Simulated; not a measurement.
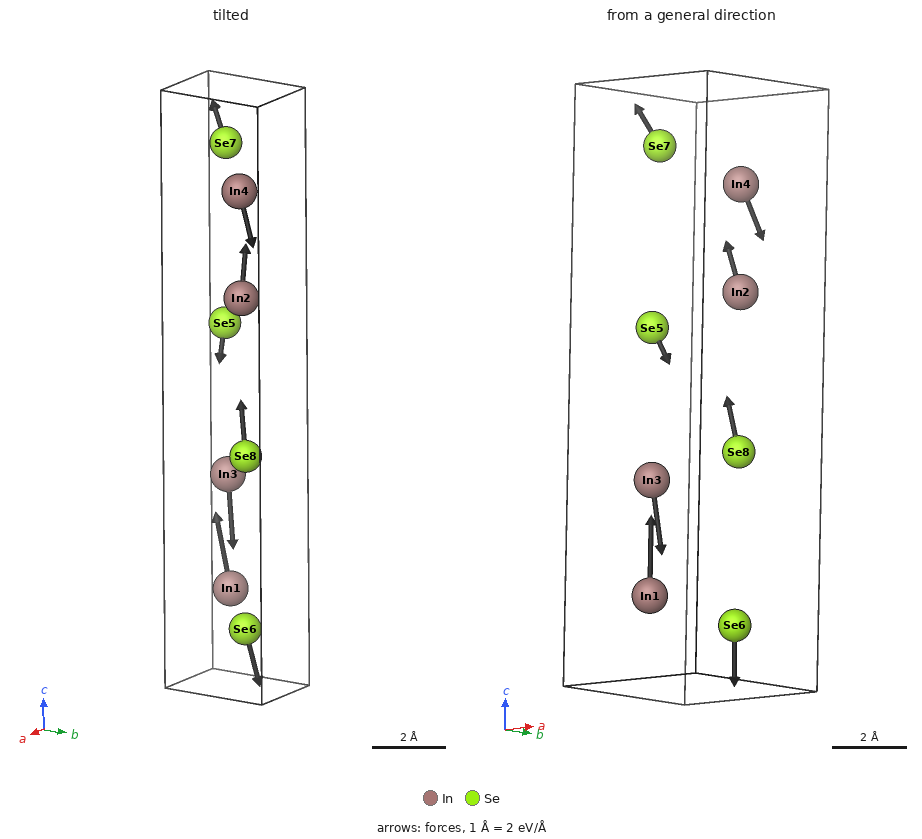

Crystal structure, spheres-only style, seen slightly off an axis and from a general direction. Lines trace the edges of the cell (the run's own, in a reduced setting). The arrows are the computed forces on the atoms.

System: InSe. Theory: DFT PBEsol, scalar-relativistic, plane waves, PAW. Numerical settings: wavefunction cutoff 420 eV, k-points about 0.15 Å⁻¹ apart, Gaussian smearing of 0.15 eV, no spin polarisation.

> Is this an equilibrium geometry?

No. The atoms still feel forces of up to about 3.5 eV/Å, far above a usual threshold of 0.01 to 0.03 eV/Å.

> Mean force by element?

Mean magnitudes: about In 2.8 eV/Å, Se 2.1 eV/Å.

The initial geometry was a structure as deposited in the Crystallography Open Database. The cell was then strained or its atoms displaced on purpose. A calculation with the program used it as input.

The PBEsol single point behind this (8 atoms in its input) took 1.8 min (wall time) on 2 threads of Intel Xeon 6975P-C (Granite Rapids), with a peak memory of 2.9 GiB. The host was shared with other jobs. The program was a development build.
